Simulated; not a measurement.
**AlN (P6_3mc): O_N, q = +1**

Aim: the structure, spin and electronic states of O_N in AlN (P6_3mc) with charge +1. The model is a cell of 72 host atoms with 1 N taken out and 1 O put in.

Main program and level: unnamed code; plane-wave PAW DFT, r2SCAN and HSE06; relaxation and single points of a defect supercell at fixed charge in a uniform background.

## 1. Starting point

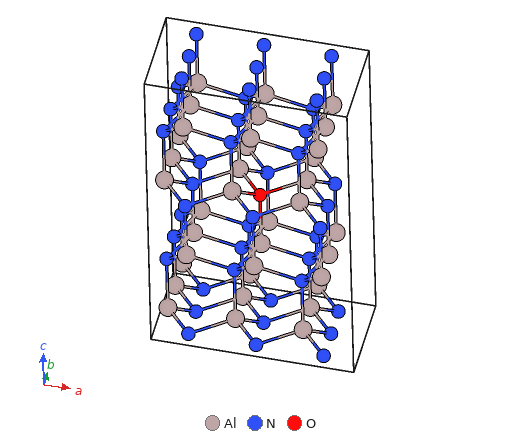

The starting structure, seen from a free direction (aluminium light grey, nitrogen blue, oxygen red). Some periodic images of atoms are drawn too.

The cell holds 72 atoms: 36 Al, 35 N and 1 O. Cell: a = 9.320 Å, b = 9.320 Å, c = 9.956 Å, α = 90.0°, β = 90.0°, γ = 120.0°. It derives from AlN (space group P6_3mc). Nearest the centre at fractional (0.556, 0.444, 0.440): O35 at 0.00 Å, Al26 at 1.89 Å, Al58 at 1.89 Å, Al34 at 1.89 Å, Al33 at 1.90 Å, N28 at 3.07 Å, N32 at 3.07 Å, N60 at 3.07 Å. The cell carries charge +1.

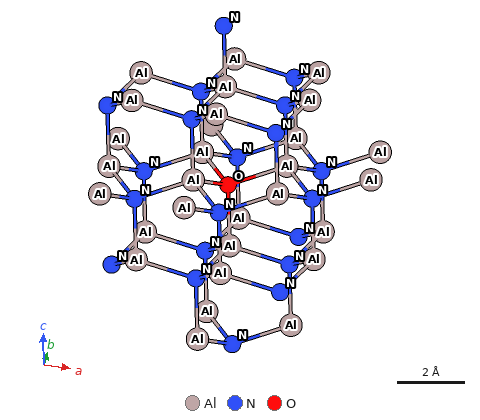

The atoms within 5 Å of the centre.

Coordinates:

```xyz
72
Lattice="9.3196 0.0000 0.0000 -4.6598 8.0710 0.0000 0.0000 0.0000 9.9565" Properties=species:S:1:pos:R:3 pbc="T T T"
Al    1.5533    0.8968    2.4852
Al    0.0000    1.7936    4.9743
N     1.5533    0.8968    4.3848
N     0.0000    1.7936    1.8957
Al    1.5533    0.8968    7.4634
Al    0.0000    1.7936    9.9525
N     1.5533    0.8968    9.3631
N     0.0000    1.7936    6.8739
Al    0.0000    3.5871    2.4852
Al   -1.5533    4.4839    4.9743
N     0.0000    3.5871    4.3848
N    -1.5533    4.4839    1.8957
Al    0.0000    3.5871    7.4634
Al   -1.5533    4.4839    9.9525
N     0.0000    3.5871    9.3631
N    -1.5533    4.4839    6.8739
Al   -1.5533    6.2774    2.4852
Al   -3.1065    7.1742    4.9743
N    -1.5533    6.2774    4.3848
N    -3.1065    7.1742    1.8957
Al   -1.5533    6.2774    7.4634
Al   -3.1065    7.1742    9.9525
N    -1.5533    6.2774    9.3631
N    -3.1065    7.1742    6.8739
Al    4.6598    0.8968    2.4852
Al    3.1065    1.7936    4.9743
N     4.6598    0.8968    4.3848
N     3.1065    1.7936    1.8957
Al    4.6598    0.8968    7.4634
Al    3.1065    1.7936    9.9525
N     4.6598    0.8968    9.3631
N     3.1065    1.7936    6.8739
Al    3.1065    3.5871    2.4852
Al    1.5533    4.4839    4.9743
O     3.1065    3.5871    4.3848
N     1.5533    4.4839    1.8957
Al    3.1065    3.5871    7.4634
Al    1.5533    4.4839    9.9525
N     3.1065    3.5871    9.3631
N     1.5533    4.4839    6.8739
Al    1.5533    6.2774    2.4852
Al    0.0000    7.1742    4.9743
N     1.5533    6.2774    4.3848
N     0.0000    7.1742    1.8957
Al    1.5533    6.2774    7.4634
Al    0.0000    7.1742    9.9525
N     1.5533    6.2774    9.3631
N     0.0000    7.1742    6.8739
Al    7.7663    0.8968    2.4852
Al    6.2130    1.7936    4.9743
N     7.7663    0.8968    4.3848
N     6.2130    1.7936    1.8957
Al    7.7663    0.8968    7.4634
Al    6.2130    1.7936    9.9525
N     7.7663    0.8968    9.3631
N     6.2130    1.7936    6.8739
Al    6.2130    3.5871    2.4852
Al    4.6598    4.4839    4.9743
N     6.2130    3.5871    4.3848
N     4.6598    4.4839    1.8957
Al    6.2130    3.5871    7.4634
Al    4.6598    4.4839    9.9525
N     6.2130    3.5871    9.3631
N     4.6598    4.4839    6.8739
Al    4.6598    6.2774    2.4852
Al    3.1065    7.1742    4.9743
N     4.6598    6.2774    4.3848
N     3.1065    7.1742    1.8957
Al    4.6598    6.2774    7.4634
Al    3.1065    7.1742    9.9525
N     4.6598    6.2774    9.3631
N     3.1065    7.1742    6.8739
```

Known beforehand: the electronic dielectric constant, (4.49, 4.49, 4.72), and the static one, (8.15, 8.15, 9.65), computed on the host (DFPT, PBEsol, on the r2SCAN cell), and a cell off the functional's own equilibrium shifts the ionic part.

The cell's shortest repeat is 9.3 Å.

## 2. Relaxation, r2SCAN

Random displacements of about 0.05 Å break the site symmetry at the start, so that the relaxation can reach a distorted minimum if there is one. Forces are taken at one point at (¼, ¼, ¼). The cell holds 1 electron fewer than the neutral one, with a uniform background that keeps it neutral on the whole.

Contents of qp1.relax/input.yaml:

```yaml
crystal:
  lattice:
    - [3.10652185, 3.0e-08, 0.0]
    - [-1.55326095, 2.69032682, 0.0]
    - [0.0, 0.0, 4.97823886]
  atoms:
    - { symbol: Al, position: [0.666667, 0.333333, 0.499203] }
    - { symbol: Al, position: [0.333333, 0.666667, 0.999203] }
    - { symbol: "N", position: [0.666667, 0.333333, 0.880797] }
    - { symbol: "N", position: [0.333333, 0.666667, 0.380797] }
  supercell: [3, 3, 2]
  defects: [{ substitution: { at: 34, symbol: O } }]
total_charge: 1
basis:
  ecutwfc: 500
  xc_grid: 2
hamiltonian:
  xc: r2scan
  pseudopotentials: { kind: paw, paw: { folder: soft_1 } }
kpoints:
  mp_grid: { grid: [1, 1, 1], shift: [0.25, 0.25, 0.25] }
scf:
  occupations: { method: fixed }
  max_iter: 100
output:
  forces: true
  charged_corrections:
    epsilon: [4.49, 4.49, 4.72]
    static_epsilon: [8.15, 8.15, 9.65]
    defect_position: [0.555556, 0.444444, 0.440398]
relax:
  f_tol: 0.02
  max_steps: 60
  random_displacement: { amplitude: 0.05, seed: 2519 }
checkpoint:
  write: "../qp1.relax.run"
  compress: false
  write_wavefunctions: true
  write_every: 100000
```

The run is started by

```sh
$ dft run input.yaml --threads 8 --pin off --max-ram 18841MiB --backend cpu --events-out ev --progress --plain --runs-dir out
```

Numbers of over 12 decimals in the logs are rounded to 6 here.

The log of the run:

```text
[... repeated set-up lines and file paths are left out, and long positions are rounded to six places ...]
Engine: dft, aarch64-unknown-linux-gnu
Pseudopotentials: kind: paw
Pseudopotential: Al, paw, valence charge 3, recommended cutoff 500 eV (meta_gga), soft_1/Al.paw
Pseudopotential: N, paw, valence charge 5, recommended cutoff 500 eV (meta_gga), soft_1/N.paw
Pseudopotential: O, paw, valence charge 6, recommended cutoff 500 eV (meta_gga), soft_1/O.paw
Functional definition: r2SCAN
  parameter k0 = 0.174
  parameter k1 = 0.065
  parameter a1 = 4.9479
  exchange = r2scan_x(k0 = k0, k1 = k1, a1 = a1)
  correlation = r2scan_c
Crystal: 72 atoms, lattice volume = 748.907 Å³
Basis set: ecut = 500 eV, 18913 PW (Γ), exchange–correlation on 144×144×150 points (8 copies of the dense FFT grid, shifted against one another)
Bands: 216, of which v1, the nominal top of the filled ones, is band 144 counted from 1 (143 counted from 0)
Symmetry: 1 space group operations
k-points: 1
Non-local potential: Al, projectors of the file, l = 0: 2, l = 1: 2, l = 2: 1
Non-local potential: N, projectors of the file, l = 0: 2, l = 1: 2, l = 2: 1
Non-local potential: O, projectors of the file, l = 0: 2, l = 1: 2, l = 2: 1
PAW form: soft (Blöchl's): semilocal exchange-correlation on the pseudo side does not see the compensation charge
PAW frozen core: Al, regenerated for the run's functional (the file was generated under x = pbe(κ = 0.804, μ = 0.219515), c = pbe(β = 0.066725))
PAW frozen core: N, regenerated for the run's functional (the file was generated under x = pbe(κ = 0.804, μ = 0.219515), c = pbe(β = 0.066725))
PAW frozen core: O, regenerated for the run's functional (the file was generated under x = pbe(κ = 0.804, μ = 0.219515), c = pbe(β = 0.066725))
PAW one-centre angular grid: Al, 302 points (default); XC on 160 Gauss nodes
PAW one-centre angular grid: N, 302 points (default); XC on 160 Gauss nodes
PAW one-centre angular grid: O, 302 points (default); XC on 160 Gauss nodes
Initial density: superposition of atomic densities (chi_scale 0.1, normalization cell, long waves kept (reshape's long-wave potential 0.19 eV rms))
Initial wavefunctions: pseudopotential atomic-orbital guess
Functional: x = r2scan, c = r2scan; τ floored in thin density (d = 2e-4 eV/Å³)
SCF iter   1: F=—  HF=-33659.539109 eV  |F-HF|=—  |Δ(HF+E_count)|=         —  Δρ=1.40e-1  dr2=1.85e2  dr2_τ=2.01e1  ethr=3.10e-3  ⟨swp⟩=6.0  Hψ=743  notcnv=0  defer=66
preconditioner: auto → Resta (q_TF=auto, 2.327 Å⁻¹)  ε∞=3.2  [insulator: Δε(μ)=6.629 eV  Ē_g=15.366 eV  n_scr=156 (ndim 8)  ℏωp=23.0 eV  f_vac=0.000  ε∞_Penn≈3.2]
SCF iter   2: F=—  HF=-33613.047396 eV  |F-HF|=—  |Δ(HF+E_count)|=    4.65e1  Δρ=4.78e-2  dr2=1.24e1  dr2_τ=4.17e0  ethr=3.10e-3  ⟨swp⟩=4.0  Hψ=496  notcnv=0  defer=66
SCF iter   3: F=—  HF=-33616.705924 eV  |F-HF|=—  |Δ(HF+E_count)|=    3.66e0  Δρ=2.46e-2  dr2=3.14e0  dr2_τ=1.64e-1  ethr=3.10e-3  ⟨swp⟩=2.0  Hψ=376  notcnv=0  defer=67
SCF iter   4: F=—  HF=-33616.961948 eV  |F-HF|=—  |Δ(HF+E_count)|=   2.56e-1  Δρ=4.91e-3  dr2=1.29e-1  dr2_τ=1.87e-2  ethr=1.09e-3  ⟨swp⟩=3.0  Hψ=274  notcnv=0  defer=68
SCF iter   5: F=—  HF=-33616.938884 eV  |F-HF|=—  |Δ(HF+E_count)|=   2.31e-2  Δρ=1.34e-3  dr2=9.11e-3  dr2_τ=1.38e-3  ethr=4.47e-5  ⟨swp⟩=3.0  Hψ=377  notcnv=0  defer=69
SCF iter   6: F=—  HF=-33616.938763 eV  |F-HF|=—  |Δ(HF+E_count)|=   1.21e-4  Δρ=2.81e-4  dr2=6.05e-4  dr2_τ=3.37e-5  ethr=3.16e-6  ⟨swp⟩=2.0  Hψ=362  notcnv=0  defer=70
SCF iter   7: F=—  HF=-33616.938914 eV  |F-HF|=—  |Δ(HF+E_count)|=   1.51e-4  Δρ=6.11e-5  dr2=2.51e-5  dr2_τ=3.18e-6  ethr=2.10e-7  ⟨swp⟩=2.0  Hψ=296  notcnv=0  defer=70
SCF iter   8: F=-33616.938911 eV  HF=-33616.938913 eV  |F-HF|=2.25e-6  |Δ(HF+E_count)|=   1.27e-6  Δρ=2.38e-5  dr2=3.83e-6  dr2_τ=6.64e-7  ethr=3.47e-9  ⟨swp⟩=3.0  Hψ=508  notcnv=0
SCF 1 converged in 8 iterations: F = -33616.938911 eV  dr2 = 3.83e-6
  greatest PAW one-centre occupation: 0.865 electrons in one spin orbital (limit 2), on the O atom at site 34 (counted from 0), in its partial waves of l = 0
relax step   1: F+E_penalty+E_count = -33616.93891067 eV  Δ(F+E_penalty+E_count) = +0.000e0 eV  max|allowed force component| = 1.934e0 eV/Å  Δτ_max = 0.0000 Å  (8 SCF iters, dr2 threshold 1.00e-5 eV, accepted)
[... the SCF cycles and remarks between the steps are left out from here to the last step ...]
relax step   2: F+E_penalty+E_count = -33618.47776373 eV  Δ(F+E_penalty+E_count) = -1.539e0 eV  max|allowed force component| = 1.035e0 eV/Å  Δτ_max = 0.0584 Å  (6 SCF iters, dr2 threshold 1.00e-4 eV, accepted)
relax step   3: F+E_penalty+E_count = -33619.15489474 eV  Δ(F+E_penalty+E_count) = -6.771e-1 eV  max|allowed force component| = 8.056e-2 eV/Å  Δτ_max = 0.0554 Å  (5 SCF iters, dr2 threshold 6.70e-5 eV, accepted)
relax step   4: F+E_penalty+E_count = -33619.15601404 eV  Δ(F+E_penalty+E_count) = -1.119e-3 eV  max|allowed force component| = 4.164e-2 eV/Å  Δτ_max = 0.0068 Å  (5 SCF iters, dr2 threshold 4.06e-7 eV, accepted)
SCF iter   1: F=—  HF=-33619.156947 eV  |F-HF|=—  |Δ(HF+E_count)|=         —  Δρ=1.91e-4  dr2=2.92e-4  dr2_τ=1.20e-3  ethr=8.22e-7  ⟨swp⟩=4.0  Hψ=420  notcnv=0  defer=70
SCF iter   2: F=—  HF=-33619.156881 eV  |F-HF|=—  |Δ(HF+E_count)|=   6.58e-5  Δρ=1.04e-4  dr2=8.42e-5  dr2_τ=2.31e-6  ethr=1.01e-7  ⟨swp⟩=3.0  Hψ=368  notcnv=0  defer=63
SCF iter   3: F=—  HF=-33619.156358 eV  |F-HF|=—  |Δ(HF+E_count)|=   5.23e-4  Δρ=3.41e-5  dr2=6.97e-6  dr2_τ=1.68e-6  ethr=2.92e-8  ⟨swp⟩=2.0  Hψ=297  notcnv=0  defer=63
SCF iter   4: F=—  HF=-33619.156357 eV  |F-HF|=—  |Δ(HF+E_count)|=   4.03e-7  Δρ=9.52e-6  dr2=4.31e-7  dr2_τ=2.73e-8  ethr=2.42e-9  ⟨swp⟩=2.0  Hψ=294  notcnv=0  defer=63
SCF iter   5: F=-33619.156358 eV  HF=-33619.156358 eV  |F-HF|=2.63e-8  |Δ(HF+E_count)|=   2.28e-7  Δρ=2.61e-6  dr2=5.29e-8  dr2_τ=7.84e-9  ethr=3.47e-11  ⟨swp⟩=4.0  Hψ=614  notcnv=0
SCF 5 converged in 5 iterations: F = -33619.156358 eV  dr2 = 5.29e-8
relax step   5: F+E_penalty+E_count = -33619.15635760 eV  Δ(F+E_penalty+E_count) = -3.436e-4 eV  max|allowed force component| = 1.167e-2 eV/Å  Δτ_max = 0.0042 Å  (5 SCF iters, accepted)
NSCF: frozen V_eff on 1 k-points
the band table was solved once a step of the walk had ended and its energy, with any forces and stress, was formed, with the checks that follow a solve (1172 applications of the Hamiltonian). They found nothing against the state; [...]
iter 1 solved again at ethr=1.84e-11 eV; its pass at ethr=3.10e-3 eV (dr2=5.29e-8 eV) is discarded
SCF iter   1: F=—  HF=-33619.156358 eV  |F-HF|=—  |Δ(HF+E_count)|=         —  Δρ=2.61e-6  dr2=5.29e-8  dr2_τ=7.83e-9  ethr=1.84e-11  ⟨swp⟩=1.0  Hψ=602  notcnv=0
SCF iter   2: F=-33619.156358 eV  HF=-33619.156358 eV  |F-HF|=2.11e-10  |Δ(HF+E_count)|=   8.06e-9  Δρ=9.88e-7  dr2=8.60e-9  dr2_τ=9.25e-10  ethr=1.84e-11  ⟨swp⟩=3.0  Hψ=508  notcnv=0
SCF 6 converged in 2 iterations: F = -33619.156358 eV  dr2 = 8.60e-9
NSCF: frozen V_eff on 1 k-points
the band table was solved once a step of the walk had ended and its energy, with any forces and stress, was formed, with the checks that follow a solve (791 applications of the Hamiltonian). They found nothing against the state; [...]
SCF converged after 2 iterations
Free energy (F): -33619.156358 eV
Harris-Foulkes:  -33619.156358 eV  (|F-HF|=2.11e-10)
Internal energy: -33619.156358 eV  (E = F + TS)
E sigma→0 (E₀):  -33619.156358 eV
Fermi energy:    6.682199 eV
--- Per-component energies (eV) ---
  E_band       = 387.036033
  E_kinetic    = 5703.239307
  E_local      = -7764.383792  (includes V_loc(G=0)·N_el)
  E_nonlocal   = 1584.247198
  E_hartree    = 2897.170721
  E_xc         = -3469.512117
  E_vxc        = -4250.286240  (∫ρ·V_xc dr)
  E_paw        = -21812.539367  (= ΣΔE_a)
  E_vpaw       = -907.827584  (= ΣTr[D̂ρ^β])
  E_aug_tail   = 0.000778  (compensation charges beyond the density's cutoff)
  E_vtau       = 227.704897  (kinetic-family band-sum trace: ∫τ·v_τ [+ j·A + Jᵃ·Aᵃ] dr)
  E_ewald      = -10754.148485
  E_core_change = -3.230601  (= ΣΔE_core)
  E_smearing   = -0.000000  (= −TS)
  E_closure    = -0.000000  (closes the sum)
  E_deformation_potential = 17.226904  (in the stress; not in F)
  Σ components = -33619.156358   (vs F -33619.156358, Δ=0.00e0)
--- Forces (eV/Å), atoms counted from 1 ---
  atom   1  Al     0.00151060    -0.00014726    -0.00011774
  atom   2  Al    -0.00024806    -0.00255527     0.00081458
  [... 23 atoms left out ...]
  atom  26  Al    -0.00003723    -0.00280576     0.00113116
  [... 1 atom left out ...]
  atom  28  N      0.00074772    -0.00464350    -0.00076912
  [... 3 atoms left out ...]
  atom  32  N      0.00570669     0.00170405    -0.00253323
  atom  33  Al    -0.00452040     0.00153504     0.00214944
  atom  34  Al     0.00185121    -0.00186063     0.00026360
  atom  35  O     -0.00757488     0.00281342    -0.00639467
  [... 4 atoms left out ...]
  atom  40  N      0.00633022    -0.00024912    -0.00144230
  [... 17 atoms left out ...]
  atom  58  Al     0.00794109     0.00126170    -0.00304201
  [... 1 atom left out ...]
  atom  60  N      0.00610267    -0.00072407     0.00077172
  [... 3 atoms left out ...]
  atom  64  N     -0.00011721    -0.00141497    -0.00162581
  [... 8 atoms left out ...]
  max |Σ_I F_I| component: 3.47e-2 eV/Å
--- Charged-cell corrections in eV (Makov–Payne, q = +1.000 e, ε = [8.150, 8.150, 9.650]) ---
  F (periodic)     = -33619.156358  (uncorrected; the corrections below are reported, never added to it)
  E_corr1          = +0.262777  (monopole, q²α_M/2ε̄L, of the cell on which ε is isotropic)
  F Makov-Payne    = -33618.893580  (F + E_corr1; no measured alignment; for a localised charge, not one spread in a band: unchecked)
  no potential alignment in this run, which stands beside a crystal: run the host's input off dft write-host-input, and read the two finished runs by dft place-levels (neither reads a slab, a wire or a sheet, whose cell leaves a vacuum)
--- Band table (eV) ---
  k-point 0: bands = ["-13.3867", "-8.6800", "-8.3846", "-8.3715", [... 208 left out ...] "17.7299", "17.7546", "17.7735", "17.7874"]
--- Relaxed structure (5 steps of the walk, 5 accepted, 0 SCFs on fresh bases) ---
  F+E_penalty+E_count = -33619.15635760 eV   max|allowed force component| = 1.167e-2 eV/Å
  atoms:
    - { symbol: Al, position: [0.220830, 0.110586, 0.248689] }
    - { symbol: Al, position: [0.109807, 0.221641, 0.500171] }
    [... 23 atoms left out ...]
    - { symbol: Al, position: [0.440396, 0.214685, 0.501087] }
    [... 1 atom left out ...]
    - { symbol: N, position: [0.444564, 0.222440, 0.192050] }
    [... 3 atoms left out ...]
    - { symbol: N, position: [0.445164, 0.223761, 0.688724] }
    - { symbol: Al, position: [0.555336, 0.444329, 0.241160] }
    - { symbol: Al, position: [0.440544, 0.559145, 0.501119] }
    - { symbol: O, position: [0.555185, 0.444504, 0.439002] }
    [... 4 atoms left out ...]
    - { symbol: N, position: [0.445202, 0.554383, 0.688755] }
    [... 17 atoms left out ...]
    - { symbol: Al, position: [0.784938, 0.559247, 0.501113] }
    [... 1 atom left out ...]
    - { symbol: N, position: [0.777210, 0.555103, 0.192025] }
    [... 3 atoms left out ...]
    - { symbol: N, position: [0.775824, 0.554393, 0.688739] }
    [... 8 atoms left out ...]
```

Run time: 39 s. Hardware: 8 threads of Arm Neoverse V1, shared host; peak memory 1.7 GiB.

Relaxation path:

| step | energy less that of the first step (eV) | largest force component (eV/Å) |
| --- | --- | --- |
| 1 | 0.0000 | 1.9336 |
| 2 | -1.5389 | 1.0353 |
| 3 | -2.2160 | 0.0806 |
| 4 | -2.2171 | 0.0416 |
| 5 | -2.2174 | 0.0117 |

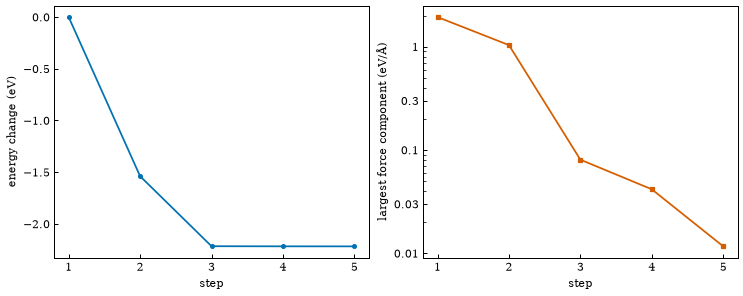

Energy and largest force along the relaxation.

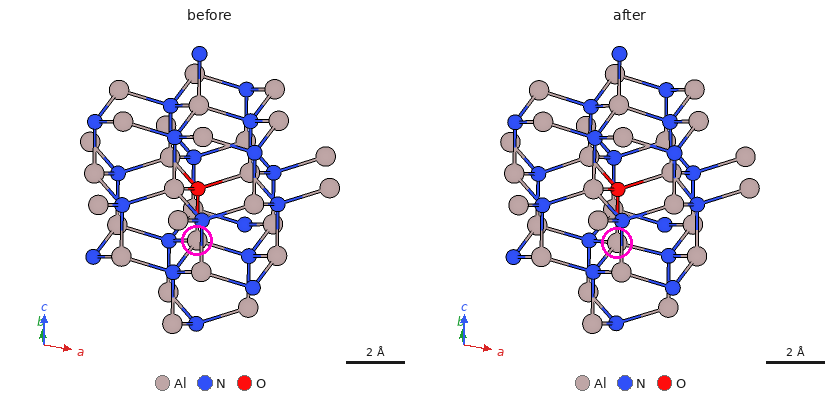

Before and after: the atoms that start within 5 Å of the centre. Al33, which moves most, is ringed if it is among them.

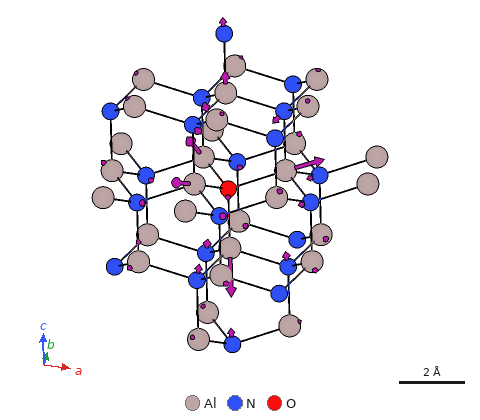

Displacements in the relaxation from the typed sites near the centre, exaggerated, the mean shift taken out; the longest in the cell stands for 0.08 Å.

The atoms that moved most (Å, from the sites as typed, ahead of the random displacement, the mean shift of all atoms taken out):

```csv
atom,dx,dy,dz,length
Al33,0.001,0.000,-0.082,0.082
Al26,0.000,-0.060,0.017,0.063
Al58,0.052,0.031,0.017,0.062
Al34,-0.051,0.030,0.018,0.062
Al37,0.000,0.000,0.028,0.028
N40,0.015,-0.009,-0.014,0.022
N64,-0.011,-0.009,-0.014,0.020
N36,0.006,-0.003,0.019,0.020
```

The largest force component ends at 0.0117 eV/Å, within the tolerance of 0.02 eV/Å. The energy fell by 2.22 eV, counted from the randomly displaced start.

Neighbours of O35 at the end:

| atom | distance (Å) |
| --- | --- |
| Al34 | 1.951 |
| Al58 | 1.955 |
| Al26 | 1.955 |
| Al33 | 1.970 |
| N36 | 3.039 |
| N28 | 3.043 |
| N60 | 3.043 |
| N40 | 3.055 |
| N64 | 3.058 |
| N32 | 3.059 |
| N27 | 3.095 |
| N59 | 3.095 |
| N11 | 3.095 |
| N43 | 3.095 |
| N67 | 3.095 |
| N3 | 3.096 |

(Part 1 of 2 ends here.)

[Logs are printed without paths, hosts, clocks, repeated set-up lines and the standing remarks that a program may print on its own settings, such as how far it seeks lower states.]

[Hosts, paths, dates, database ids (printed as entryN), source tags and the programs' standing remarks are cut or masked in the printed files.]

[A defect's name tells the site on which it was built; relaxed atoms can leave that site.]

[For some hosts the program warned that the k-mesh of the response run may be too coarse for force constants and the static dielectric constant; such warnings are not shown here.]
